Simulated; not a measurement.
**GaH3Se: single-point calculation**

The run: single-point calculation of GaH3Se. Method and program: RKS B2PLYP (frozen core)/def2-TZVPP.

The geometry comes from this level: PBE0-D4/def2-TZVP.

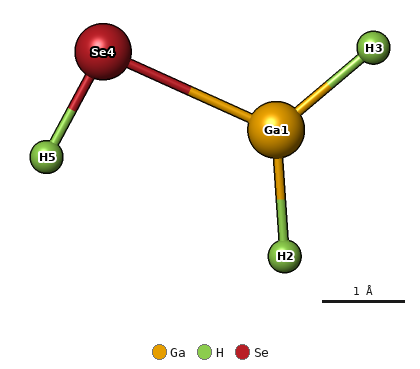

*The structure as given in the input (ball-and-stick view, seen on its broad side; atoms are numbered from 1 in the order of the input). Sticks mark near contacts.*

Bond lengths as drawn: Ga–H 1.56 Å, Ga–Se 2.32 Å and H–Se 1.47 Å.

Key numbers:

| quantity | value |
| --- | --- |
| outcome | converged |
| total energy | −117756.8759 eV |
| mean-field energy | −117752.3230 eV |
| SCF solution under orbital rotations | stable |
| hardware | 8 threads of Intel Xeon, 31 GiB of memory available, shared host |
| wall time | 1 s (CPU time 6.1 s) |
| peak memory | 0.49 GiB |

The input:
```yaml
crystal:
  periodic: [false, false, false]
  atoms:
    - {symbol: Ga, position_ang: [-1.030971, -0.019749, -0.234573]}
    - {symbol: H, position_ang: [-0.938127, -0.258981, -1.773293]}
    - {symbol: H, position_ang: [-1.986698, -0.744795, 0.762427]}
    - {symbol: Se, position_ang: [0.372317, 1.564427, 0.720531]}
    - {symbol: H, position_ang: [1.004853, 1.909580, -0.558715]}
basis:
  gaussian: {orbitals: def2-TZVPP}
hamiltonian: {xc: {name: B2PLYP}}
```

Command:
```bash
dft run in.yaml --threads 8 --pin off --events-out ev --progress --plain --max-ram 19148MiB
```

The program's output:
```
Functional definition: B2PLYP
  name "B2PLYP"
  cite "Grimme, J. Chem. Phys. 124, 034108 (2006) doi:10.1063/1.2148954"
  cite "Becke, Phys. Rev. A 38, 3098 (1988) doi:10.1103/PhysRevA.38.3098"
  cite "Lee, Yang & Parr, Phys. Rev. B 37, 785 (1988) doi:10.1103/PhysRevB.37.785"
  parameter a = 0.53
  parameter c = 0.27
  exchange = (1 - a)*b88_x + a*exact_x
  correlation = (1 - c)*lyp_c + c*(mp2_os + mp2_ss)
868 factors; integrals over basis functions are off by at most 1.2e-3 eV
mean field evaluation 1: about -117751.7483 eV, gradient 1.7e1 eV
mean field evaluation 2: about -117751.7931 eV, gradient 1.7e1 eV
mean field evaluation 4: about -117752.3183 eV, gradient 1.7e0 eV
mean field evaluation 8: about -117752.3227 eV, gradient 2.3e-1 eV
mean field evaluation 16: about -117752.3228 eV, gradient 1.5e-5 eV
mean field -117752.32281614 eV, -4327.3180481019 hartree, gradient 7.5e-6 eV, S^2 0.000000; 0 other end points of the search recorded, 0 dependent functions left out
18 core orbitals not correlated: weight in the atoms' cores, before any rotation towards them, 1.000 or more for the frozen orbitals, at most 0.000 for the correlated occupied ones
reference -117752.32296237 eV, -4327.3180534758 hartree; 16, 16 occupied and 104, 104 virtual orbitals, 868 factors
second order -16.86290072 eV of doubles, -0.00000000 eV of singles
Total energy: -117756.87594556 eV, -4327.4853725221 hartree
```
